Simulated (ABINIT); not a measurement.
# Band structure of WS₂

Tungstenite (WS₂) in the trigonal space group R3m, with a = 3.158 Å and c = 18.490 Å. The plot shows bands calculated in ABINIT with the LDA functional (a plane-wave cutoff of 789 eV). Dots are the computed points. Zero is the top of the valence band.

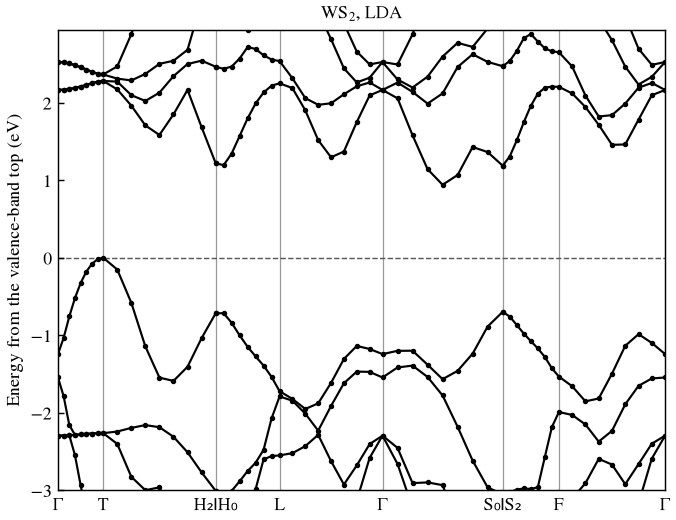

**Where on the path does the valence band peak?** At T.

**Where does the lowest empty state lie?** Between Γ and S₀ (about 50 % of the way from Γ).

**Is the gap on this path direct, and how large is it?** Indirect, 0.94 eV; the smallest vertical gap is 1.89 eV.

LDA as a rule gives too small a gap, so the measured one is probably larger. The run leaves out spin–orbit coupling, which for W splits and shifts bands noticeably.

Wall times in the study that this comes from, which may hold more runs than are used here (ABINIT, LDA, WS2, 3 atoms, cutoff 29 Ha), all on 4 MPI ranks of Arm Neoverse V1, shared host:

| run | k-mesh | wall time |
| --- | --- | --- |
| SCF | 8×8×8 | 86 s |
| bands | – | 33 s |

Each time is that of one step. Some steps read the files of earlier runs, which need not all be listed here.
